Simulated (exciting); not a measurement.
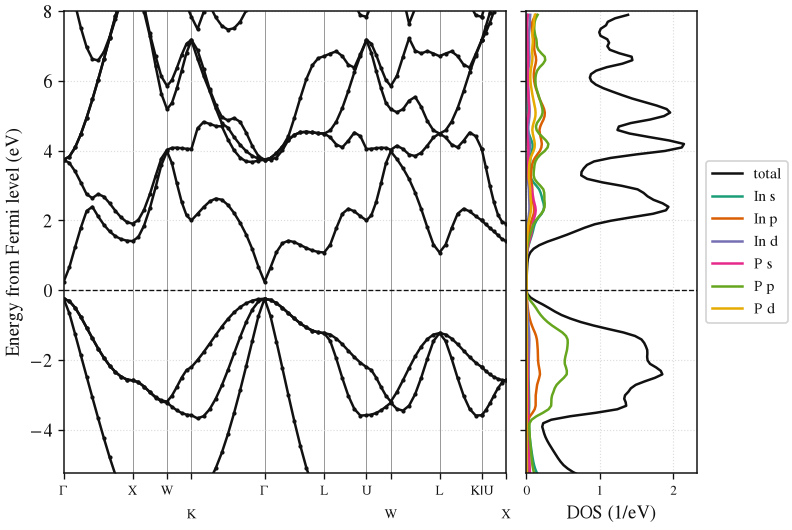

Band structure and density of states. Energies are counted from the Fermi level. The partial curves are projected inside the muffin-tin spheres; the rest of the total lies in parts that aren't drawn and between the spheres.

Which Bravais lattice do the labels of the path belong to?

Answer. A face-centred cubic lattice: the path Γ–X–W–K–Γ–L–U–W–L–K|U–X runs through the special points of its Brillouin zone.

System: zincblende InP, space group F-43m, 2 atoms in the primitive cell; cubic a = 5.861 Å.

exciting sodium; LDA-GL with D2 dispersion, all-electron LAPW+lo, shipped species files, valence relativity iora*, no spin polarisation, no spin-orbit coupling, 8×8×8 k mesh, Methfessel-Paxton smearing of 0.05 eV.

Is there a gap? Give its size, its kind and where the band edges lie.

Answer. A semiconductor. The gap along this path is 0.49 eV and direct: both edges lie at Γ.

How many bands meet at the valence-band top?

Answer. Three bands meet at the valence-band top at Γ: it is triply degenerate (spin aside).

Spin-orbit coupling is left out, which matters for In. LDA, GGA and most meta-GGA functionals understate gaps.

The LDA-GL+D2 band structure behind this (2 atoms in its input) took 65 s on one thread of Arm Neoverse V2. Launch command: `OMP_NUM_THREADS=1 exciting_smp`. The host was shared, so the time is rough.
